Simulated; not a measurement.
**La(3-CNacac)3 (C₁₈H₁₈LaN₃O₆): single points with varied inputs**

How do the results and run time of La(3-CNacac)3 (C₁₈H₁₈LaN₃O₆) respond when the settings are drawn wide?

Method: the settings change from run to run; program: unnamed code, Gaussian basis.

## Step 1: The relaxed structure

An earlier PBE-D4/def2-SVP relaxation fixed the geometry. La takes a core potential in def2 sets; no spin-orbit term is included.

46 atoms, charge 0, spin multiplicity 1.

Atoms are counted from 1 here; the program's logs count them from 0.

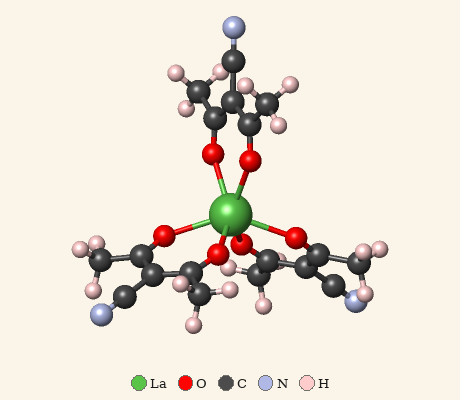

The structure; lanthanum green, oxygen red, carbon dark grey, nitrogen light blue, hydrogen pink.

## Step 2: HSE06/def2-SVPD

Set apart from the defaults: charge +1, multiplicity 2, restricted open-shell orbitals, density fitting with def2-universal-jkfit, D3(BJ) dispersion.

The input, in.yaml:

```yaml
crystal:
  periodic: [false, false, false]
  atoms:
    - {symbol: La, position_ang: [-0.002663, -0.000968, 0.004457]}
    - {symbol: O, position_ang: [0.470174, -0.492636, 2.331592]}
    - {symbol: C, position_ang: [1.408838, -0.388722, 3.184082]}
    - {symbol: C, position_ang: [1.149734, -0.884217, 4.585455]}
    - {symbol: C, position_ang: [2.694019, 0.176658, 2.872815]}
    - {symbol: C, position_ang: [3.670454, 0.241390, 3.911526]}
    - {symbol: N, position_ang: [4.477059, 0.297224, 4.766642]}
    - {symbol: C, position_ang: [3.050830, 0.680672, 1.573939]}
    - {symbol: C, position_ang: [4.432461, 1.250258, 1.366494]}
    - {symbol: O, position_ang: [2.255260, 0.670031, 0.581184]}
    - {symbol: H, position_ang: [1.880896, -1.671159, 4.862971]}
    - {symbol: H, position_ang: [1.287236, -0.065428, 5.321466]}
    - {symbol: H, position_ang: [0.122689, -1.284502, 4.655075]}
    - {symbol: H, position_ang: [5.207662, 0.492582, 1.602580]}
    - {symbol: H, position_ang: [4.542647, 1.588486, 0.320857]}
    - {symbol: H, position_ang: [4.612601, 2.098674, 2.058438]}
    - {symbol: O, position_ang: [-2.332341, 0.465400, 0.491592]}
    - {symbol: C, position_ang: [-3.187710, 1.401127, 0.385070]}
    - {symbol: C, position_ang: [-4.589932, 1.136967, 0.875337]}
    - {symbol: C, position_ang: [-2.878361, 2.688207, -0.177135]}
    - {symbol: C, position_ang: [-3.920038, 3.661256, -0.244911]}
    - {symbol: N, position_ang: [-4.777957, 4.464701, -0.303115]}
    - {symbol: C, position_ang: [-1.578308, 3.050301, -0.674101]}
    - {symbol: C, position_ang: [-1.372657, 4.433636, -1.240260]}
    - {symbol: O, position_ang: [-0.583125, 2.257766, -0.660698]}
    - {symbol: H, position_ang: [-4.870489, 1.863531, 1.665511]}
    - {symbol: H, position_ang: [-5.324204, 1.277721, 0.055556]}
    - {symbol: H, position_ang: [-4.658795, 0.107772, 1.270321]}
    - {symbol: H, position_ang: [-1.611200, 5.206478, -0.480904]}
    - {symbol: H, position_ang: [-0.326673, 4.546619, -1.576381]}
    - {symbol: H, position_ang: [-2.063605, 4.614806, -2.089249]}
    - {symbol: O, position_ang: [-0.486761, -2.329301, -0.471693]}
    - {symbol: C, position_ang: [-0.380062, -3.180467, -1.411262]}
    - {symbol: C, position_ang: [-0.869197, -4.584205, -1.153024]}
    - {symbol: C, position_ang: [0.184087, -2.865809, -2.696145]}
    - {symbol: C, position_ang: [0.252743, -3.903225, -3.673698]}
    - {symbol: N, position_ang: [0.311662, -4.757561, -4.480904]}
    - {symbol: C, position_ang: [0.682621, -1.564538, -3.051641]}
    - {symbol: C, position_ang: [1.249376, -1.352651, -4.433780]}
    - {symbol: O, position_ang: [0.667924, -0.572649, -2.255013]}
    - {symbol: H, position_ang: [-1.656592, -4.863756, -1.882920]}
    - {symbol: H, position_ang: [-0.047830, -5.316788, -1.293432]}
    - {symbol: H, position_ang: [-1.267091, -4.656914, -0.125252]}
    - {symbol: H, position_ang: [0.490853, -1.588894, -5.208128]}
    - {symbol: H, position_ang: [1.584581, -0.305876, -4.542318]}
    - {symbol: H, position_ang: [2.099204, -2.041997, -4.617018]}
basis:
  gaussian: {orbitals: def2-SVPD, fitting: {mean_field: def2-universal-jkfit}}
total_charge: 1
magnetization: {spin_polarized: false, initial_magnetization: 1}
hamiltonian: {xc: {name: HSE06}, dispersion: d3bj}
scf: {omitted_lower_state_checks: [starts]}
output: {forces: true}
```

Command:

```console
> dft run in.yaml --threads 2 --pin off --events-out ev --progress --plain --max-ram 32768MiB --backend cuda --devices 0, --max-vram 18GiB
```

What it wrote:

```text
Functional definition: HSE06
  name "HSE06"
  cite "Heyd, Scuseria & Ernzerhof, J. Chem. Phys. 118, 8207 (2003) doi:10.1063/1.1564060"
  cite "Krukau, Vydrov, Izmaylov & Scuseria, J. Chem. Phys. 125, 224106 (2006) doi:10.1063/1.2404663"
  cite "Heyd & Scuseria, J. Chem. Phys. 120, 7274 (2004) doi:10.1063/1.1668634"
  cite "Ernzerhof & Perdew, J. Chem. Phys. 109, 3313 (1998) doi:10.1063/1.476928"
  cite "Perdew, Burke & Ernzerhof, Phys. Rev. Lett. 77, 3865 (1996) doi:10.1103/PhysRevLett.77.3865"
  parent pbe
  parameter a = 0.25
  parameter omega = 0.11/bohr
  # The whole range is PBE's own exchange, as in plane waves. The composition of these papers is wPBEh.
  exchange = pbe_x - a*pbe_x_sr(omega) + a*exact_x_sr(omega)
  correlation = pbe_c
these checks for a lower state are left out or cut short: starts
2594 factors; integrals over basis functions are off by at most 2.4e-1 eV
2594 factors; integrals over basis functions are off by at most 1.9e-7 eV
mean field evaluation 1: about -36463.0924 eV, gradient 1.4e2 eV
mean field evaluation 2: about -36463.0769 eV, gradient 1.4e2 eV
mean field evaluation 4: about -36489.7317 eV, gradient 7.3e1 eV
mean field evaluation 8: about -36500.9854 eV, gradient 1.9e1 eV
mean field evaluation 16: about -36502.9968 eV, gradient 3.8e-2 eV
mean field -36502.99683879 eV, -1341.4603912055 hartree, gradient 1.2e-5 eV, S^2 0.750000; 0 other end points of the search recorded, 0 dependent functions left out
the calculation of the forces begins
reference -36502.99696232 eV, -1341.4603957451 hartree; 103, 102 occupied and 634, 635 virtual orbitals, 2594 factors
Total energy: -36504.19155052 eV, -1341.5042960519 hartree
Atom 0 at    -0.002663    -0.000968     0.004457 Å, force    -0.001411    -0.001400    -0.001637 eV/Å
Atom 1 at     0.470174    -0.492636     2.331592 Å, force     1.125513     0.201196     0.738827 eV/Å
Atom 2 at     1.408838    -0.388722     3.184082 Å, force    -1.142286    -0.391337    -0.060051 eV/Å
Atom 3 at     1.149734    -0.884217     4.585455 Å, force    -0.046182     0.006279    -0.121156 eV/Å
Atom 4 at     2.694019     0.176658     2.872815 Å, force     0.093005     0.003512     0.104334 eV/Å
Atom 5 at     3.670454     0.241390     3.911526 Å, force     0.729445     0.058817     0.763511 eV/Å
Atom 6 at     4.477059     0.297224     4.766642 Å, force    -1.086810    -0.079034    -1.147985 eV/Å
Atom 7 at     3.050830     0.680672     1.573939 Å, force    -0.007477     0.313544    -1.171769 eV/Å
Atom 8 at     4.432461     1.250258     1.366494 Å, force    -0.119422    -0.012466    -0.051310 eV/Å
Atom 9 at     2.255260     0.670031     0.581184 Å, force     0.674914    -0.082476     1.183890 eV/Å
Atom 10 at     1.880896    -1.671159     4.862971 Å, force    -0.174009     0.212353    -0.105253 eV/Å
Atom 11 at     1.287236    -0.065428     5.321466 Å, force    -0.024126    -0.191453    -0.224583 eV/Å
Atom 12 at     0.122689    -1.284502     4.655075 Å, force     0.342650     0.139316    -0.041217 eV/Å
Atom 13 at     5.207662     0.492582     1.602580 Å, force    -0.231733     0.172327    -0.048478 eV/Å
Atom 14 at     4.542647     1.588486     0.320857 Å, force    -0.054576    -0.119148     0.348496 eV/Å
Atom 15 at     4.612601     2.098674     2.058438 Å, force    -0.078596    -0.231001    -0.166897 eV/Å
Atom 16 at    -2.332341     0.465400     0.491592 Å, force    -0.743523     1.121919    -0.205594 eV/Å
Atom 17 at    -3.187710     1.401127     0.385070 Å, force     0.066160    -1.140725     0.396763 eV/Å
Atom 18 at    -4.589932     1.136967     0.875337 Å, force     0.118945    -0.047536    -0.008095 eV/Å
Atom 19 at    -2.878361     2.688207    -0.177135 Å, force    -0.105083     0.092749    -0.002192 eV/Å
Atom 20 at    -3.920038     3.661256    -0.244911 Å, force    -0.766437     0.724977    -0.060437 eV/Å
Atom 21 at    -4.777957     4.464701    -0.303115 Å, force     1.151614    -1.081421     0.081961 eV/Å
Atom 22 at    -1.578308     3.050301    -0.674101 Å, force     1.173908    -0.005613    -0.315645 eV/Å
Atom 23 at    -1.372657     4.433636    -1.240260 Å, force     0.051314    -0.118728     0.014942 eV/Å
Atom 24 at    -0.583125     2.257766    -0.660698 Å, force    -1.185954     0.672223     0.079496 eV/Å
Atom 25 at    -4.870489     1.863531     1.665511 Å, force     0.106698    -0.172538    -0.213338 eV/Å
Atom 26 at    -5.324204     1.277721     0.055556 Å, force     0.224034    -0.025372     0.192613 eV/Å
Atom 27 at    -4.658795     0.107772     1.270321 Å, force     0.041114     0.344878    -0.137987 eV/Å
Atom 28 at    -1.611200     5.206478    -0.480904 Å, force     0.048877    -0.231190    -0.172868 eV/Å
Atom 29 at    -0.326673     4.546619    -1.576381 Å, force    -0.347500    -0.055236     0.118292 eV/Å
Atom 30 at    -2.063605     4.614806    -2.089249 Å, force     0.166719    -0.079564     0.231385 eV/Å
Atom 31 at    -0.486761    -2.329301    -0.471693 Å, force     0.200873    -0.737619    -1.127572 eV/Å
Atom 32 at    -0.380062    -3.180467    -1.411262 Å, force    -0.382251     0.056759     1.148847 eV/Å
Atom 33 at    -0.869197    -4.584205    -1.153024 Å, force     0.003446     0.120987     0.045245 eV/Å
Atom 34 at     0.184087    -2.865809    -2.696145 Å, force     0.003057    -0.104888    -0.094252 eV/Å
Atom 35 at     0.252743    -3.903225    -3.673698 Å, force     0.060885    -0.763038    -0.728208 eV/Å
Atom 36 at     0.311662    -4.757561    -4.480904 Å, force    -0.082931     1.146991     1.086842 eV/Å
Atom 37 at     0.682621    -1.564538    -3.051641 Å, force     0.300401     1.179807     0.005551 eV/Å
Atom 38 at     1.249376    -1.352651    -4.433780 Å, force    -0.009597     0.049956     0.120712 eV/Å
Atom 39 at     0.667924    -0.572649    -2.255013 Å, force    -0.074817    -1.184292    -0.675476 eV/Å
Atom 40 at    -1.656592    -4.863756    -1.882920 Å, force     0.211571     0.105186     0.173536 eV/Å
Atom 41 at    -0.047830    -5.316788    -1.293432 Å, force    -0.192210     0.224672     0.025073 eV/Å
Atom 42 at    -1.267091    -4.656914    -0.125252 Å, force     0.138273     0.042534    -0.343407 eV/Å
Atom 43 at     0.490853    -1.588894    -5.208128 Å, force     0.172306     0.047902     0.232093 eV/Å
Atom 44 at     1.584581    -0.305876    -4.542318 Å, force    -0.117911    -0.348763     0.054159 eV/Å
Atom 45 at     2.099204    -2.041997    -4.617018 Å, force    -0.230880     0.165956     0.078839 eV/Å
Dipole moment:    -0.003422    -0.001990     0.003978 e Å
Checks for a lower state left out: starts
```

It took 19 s on 1 × H100 (card shared with other runs) with 2 threads of AMD EPYC 7R13, shared host; peak host memory 1.9 GiB.

Largest force 1.583 eV/Å.

## Step 3: B97/def2-mTZVP

This run has charge -1, multiplicity 2, atoms shaken by 0.03 Å, density fitting with def2-universal-jkfit, a grid of angular degree 11, the search for lower states set to off.

The input, in.yaml:

```yaml
crystal:
  periodic: [false, false, false]
  atoms:
    - {symbol: La, position_ang: [-0.015156, -0.007641, 0.036114]}
    - {symbol: O, position_ang: [0.442167, -0.472145, 2.310134]}
    - {symbol: C, position_ang: [1.422802, -0.416374, 3.177723]}
    - {symbol: C, position_ang: [1.129320, -0.911894, 4.597217]}
    - {symbol: C, position_ang: [2.722305, 0.150954, 2.829454]}
    - {symbol: C, position_ang: [3.611562, 0.269494, 3.851453]}
    - {symbol: N, position_ang: [4.455923, 0.319519, 4.783284]}
    - {symbol: C, position_ang: [2.997381, 0.721546, 1.588320]}
    - {symbol: C, position_ang: [4.422808, 1.210358, 1.290344]}
    - {symbol: O, position_ang: [2.310316, 0.726655, 0.604026]}
    - {symbol: H, position_ang: [1.896588, -1.676219, 4.863124]}
    - {symbol: H, position_ang: [1.279011, -0.057607, 5.355402]}
    - {symbol: H, position_ang: [0.073178, -1.281616, 4.630805]}
    - {symbol: H, position_ang: [5.191008, 0.489512, 1.605535]}
    - {symbol: H, position_ang: [4.578388, 1.604023, 0.312619]}
    - {symbol: H, position_ang: [4.597669, 2.080725, 2.023689]}
    - {symbol: O, position_ang: [-2.337297, 0.445682, 0.458235]}
    - {symbol: C, position_ang: [-3.206589, 1.421137, 0.438617]}
    - {symbol: C, position_ang: [-4.569141, 1.161453, 0.847557]}
    - {symbol: C, position_ang: [-2.849498, 2.696415, -0.195604]}
    - {symbol: C, position_ang: [-3.882269, 3.674951, -0.233884]}
    - {symbol: N, position_ang: [-4.837824, 4.452287, -0.318062]}
    - {symbol: C, position_ang: [-1.580211, 3.026761, -0.620678]}
    - {symbol: C, position_ang: [-1.392344, 4.429309, -1.251420]}
    - {symbol: O, position_ang: [-0.552717, 2.231359, -0.629980]}
    - {symbol: H, position_ang: [-4.847550, 1.848126, 1.665580]}
    - {symbol: H, position_ang: [-5.311869, 1.256029, 0.124216]}
    - {symbol: H, position_ang: [-4.708681, 0.120026, 1.202872]}
    - {symbol: H, position_ang: [-1.637660, 5.193915, -0.505117]}
    - {symbol: H, position_ang: [-0.339036, 4.521418, -1.620491]}
    - {symbol: H, position_ang: [-2.060616, 4.624988, -2.101364]}
    - {symbol: O, position_ang: [-0.531651, -2.310038, -0.487030]}
    - {symbol: C, position_ang: [-0.396302, -3.194743, -1.422602]}
    - {symbol: C, position_ang: [-0.902076, -4.570635, -1.136072]}
    - {symbol: C, position_ang: [0.177773, -2.881429, -2.654027]}
    - {symbol: C, position_ang: [0.283869, -3.920819, -3.644979]}
    - {symbol: N, position_ang: [0.300543, -4.811821, -4.488021]}
    - {symbol: C, position_ang: [0.700176, -1.497605, -3.050568]}
    - {symbol: C, position_ang: [1.240798, -1.380219, -4.433332]}
    - {symbol: O, position_ang: [0.623939, -0.544707, -2.282728]}
    - {symbol: H, position_ang: [-1.581618, -4.854837, -1.906059]}
    - {symbol: H, position_ang: [-0.083983, -5.374415, -1.273767]}
    - {symbol: H, position_ang: [-1.266437, -4.657694, -0.143704]}
    - {symbol: H, position_ang: [0.455009, -1.583214, -5.175628]}
    - {symbol: H, position_ang: [1.573916, -0.297688, -4.539895]}
    - {symbol: H, position_ang: [2.091754, -2.076740, -4.583749]}
basis:
  gaussian: {orbitals: def2-mTZVP, fitting: {mean_field: def2-universal-jkfit}, final_grid: {core_spheres: 5, valence_spheres: 4, degree: 11}}
total_charge: -1
magnetization: {spin_polarized: true, initial_magnetization: 1}
hamiltonian: {xc: {name: B97}}
scf: {lower_state_search: off}
output: {forces: true}
```

Launched as before.

What it wrote:

```text
Functional definition: B97
  name "B97"
  cite "Becke, J. Chem. Phys. 107, 8554 (1997) doi:10.1063/1.475007"
  parameter cx = 0.1943
  parameter cx0 = 0.8094
  parameter cx1 = 0.5073
  parameter cx2 = 0.7481
  parameter css0 = 0.1737
  parameter css1 = 2.3487
  parameter css2 = -2.4868
  parameter cos0 = 0.9454
  parameter cos1 = 0.7471
  parameter cos2 = -4.5961
  exchange = spin_sum(e_x_unif_s*poly(b97_u_x, cx0, cx1, cx2)) + cx*exact_x
  correlation = spin_sum(e_c_pw_same_spin*poly(b97_u_same, css0, css1, css2))
      + integral(e_c_pw_opposite_spin*poly(b97_u_opposite, cos0, cos1, cos2))
these checks for a lower state are left out or cut short: stability, starts, cluster_reference, orbital_swaps, neighbouring_geometries, increment
2594 factors; integrals over basis functions are off by at most 8.7e-1 eV
mean field evaluation 1: about -36535.8502 eV, gradient 1.0e2 eV
mean field evaluation 2: about -36396.7826 eV, gradient 1.9e2 eV
mean field evaluation 4: about -36570.5823 eV, gradient 3.0e1 eV
mean field evaluation 8: about -36575.6974 eV, gradient 4.4e0 eV
mean field evaluation 16: about -36575.8873 eV, gradient 6.7e-1 eV
mean field evaluation 32: about -36575.8907 eV, gradient 6.8e-4 eV
mean field -36575.89065683 eV, -1344.1391896095 hartree, gradient 7.4e-6 eV, S^2 0.759727; 0 other end points of the search recorded, 0 dependent functions left out
the calculation of the forces begins
reference -36575.89069230 eV, -1344.1391909128 hartree; 104, 103 occupied and 526, 527 virtual orbitals, 2594 factors
Total energy: -36575.89069230 eV, -1344.1391909128 hartree
Atom 0 at    -0.015156    -0.007641     0.036114 Å, force    -0.278048     0.490608     0.282068 eV/Å
Atom 1 at     0.442167    -0.472145     2.310134 Å, force     1.280701    -0.164657     1.457868 eV/Å
Atom 2 at     1.422802    -0.416374     3.177723 Å, force    -1.091338     0.200009    -0.854597 eV/Å
Atom 3 at     1.129320    -0.911894     4.597217 Å, force     0.300517     0.894533     0.119011 eV/Å
Atom 4 at     2.722305     0.150954     2.829454 Å, force    -2.873214    -0.669108     0.600091 eV/Å
Atom 5 at     3.611562     0.269494     3.851453 Å, force     6.933931     0.273100     7.198886 eV/Å
Atom 6 at     4.455923     0.319519     4.783284 Å, force    -5.195316    -0.226483    -5.643930 eV/Å
Atom 7 at     2.997381     0.721546     1.588320 Å, force     4.618065     0.045127     0.822418 eV/Å
Atom 8 at     4.422808     1.210358     1.290344 Å, force     0.627902     1.282921     3.525683 eV/Å
Atom 9 at     2.310316     0.726655     0.604026 Å, force    -4.108222    -0.124727    -3.837115 eV/Å
Atom 10 at     1.896588    -1.676219     4.863124 Å, force    -0.725445     0.162063     0.135691 eV/Å
Atom 11 at     1.279011    -0.057607     5.355402 Å, force    -0.272450    -1.151245    -0.990848 eV/Å
Atom 12 at     0.073178    -1.281616     4.630805 Å, force     1.031576     0.136113     0.141094 eV/Å
Atom 13 at     5.191008     0.489512     1.605535 Å, force    -0.262797    -0.032980    -0.355132 eV/Å
Atom 14 at     4.578388     1.604023     0.312619 Å, force    -0.156691    -0.043729    -0.913416 eV/Å
Atom 15 at     4.597669     2.080725     2.023689 Å, force     0.026487    -0.788345    -0.998164 eV/Å
Atom 16 at    -2.337297     0.445682     0.458235 Å, force    -0.751626     0.550193     0.220828 eV/Å
Atom 17 at    -3.206589     1.421137     0.438617 Å, force     2.439547    -0.271340    -1.854468 eV/Å
Atom 18 at    -4.569141     1.161453     0.847557 Å, force    -0.686363    -0.956455     2.846925 eV/Å
Atom 19 at    -2.849498     2.696415    -0.195604 Å, force    -1.431088    -0.889848     1.603332 eV/Å
Atom 20 at    -3.882269     3.674951    -0.233884 Å, force    -4.876616     3.772204    -0.602458 eV/Å
Atom 21 at    -4.837824     4.452287    -0.318062 Å, force     4.914890    -3.894412     0.450607 eV/Å
Atom 22 at    -1.580211     3.026761    -0.620678 Å, force     1.600959     0.681857    -1.546525 eV/Å
Atom 23 at    -1.392344     4.429309    -1.251420 Å, force     0.925780    -0.366013    -0.071478 eV/Å
Atom 24 at    -0.552717     2.231359    -0.629980 Å, force    -0.564010     0.774200     0.017141 eV/Å
Atom 25 at    -4.847550     1.848126     1.665580 Å, force    -0.093968    -0.158490    -0.112425 eV/Å
Atom 26 at    -5.311869     1.256029     0.124216 Å, force    -1.272534     0.555633    -1.805328 eV/Å
Atom 27 at    -4.708681     0.120026     1.202872 Å, force     0.468045     0.437718     0.134012 eV/Å
Atom 28 at    -1.637660     5.193915    -0.505117 Å, force     0.264499     0.163279    -0.106307 eV/Å
Atom 29 at    -0.339036     4.521418    -1.620491 Å, force    -0.825305     0.013745     0.537670 eV/Å
Atom 30 at    -2.060616     4.624988    -2.101364 Å, force    -0.068892    -0.283058     0.149174 eV/Å
Atom 31 at    -0.531651    -2.310038    -0.487030 Å, force    -0.059600    -1.076725    -0.591326 eV/Å
Atom 32 at    -0.396302    -3.194743    -1.422602 Å, force     0.017026     1.184672     1.359689 eV/Å
Atom 33 at    -0.902076    -4.570635    -1.136072 Å, force     2.224227    -1.302744    -0.918210 eV/Å
Atom 34 at     0.177773    -2.881429    -2.654027 Å, force     1.157232     0.856356    -1.877590 eV/Å
Atom 35 at     0.283869    -3.920819    -3.644979 Å, force    -0.203941    -3.551647    -3.414601 eV/Å
Atom 36 at     0.300543    -4.811821    -4.488021 Å, force     0.052679     4.216587     4.015219 eV/Å
Atom 37 at     0.700176    -1.497605    -3.050568 Å, force    -1.287272    -3.746947     0.149670 eV/Å
Atom 38 at     1.240798    -1.380219    -4.433332 Å, force     0.787699     1.617458    -0.316739 eV/Å
Atom 39 at     0.623939    -0.544707    -2.282728 Å, force     0.219822     1.503913     0.409673 eV/Å
Atom 40 at    -1.581618    -4.854837    -1.906059 Å, force    -1.148773    -0.264631    -0.314612 eV/Å
Atom 41 at    -0.083983    -5.374415    -1.273767 Å, force    -0.760837     1.145057     0.338930 eV/Å
Atom 42 at    -1.266437    -4.657694    -0.143704 Å, force    -0.584482     0.033934     0.818185 eV/Å
Atom 43 at     0.455009    -1.583214    -5.175628 Å, force     0.245089    -0.112842     0.072029 eV/Å
Atom 44 at     1.573916    -0.297688    -4.539895 Å, force    -0.155571    -1.325084    -0.165921 eV/Å
Atom 45 at     2.091754    -2.076740    -4.583749 Å, force    -0.402274     0.410228    -0.114702 eV/Å
Dipole moment:     0.157490    -0.449466    -0.380954 e Å
Checks for a lower state left out: stability, starts, cluster_reference, orbital_swaps, neighbouring_geometries, increment
```

Wall time 12 s (1 × H100 (card shared with other runs) with 2 threads of AMD EPYC 7R13, shared host).

Largest force 9.999 eV/Å, ⟨S²⟩ 0.760.

[end of part 1 of 2]
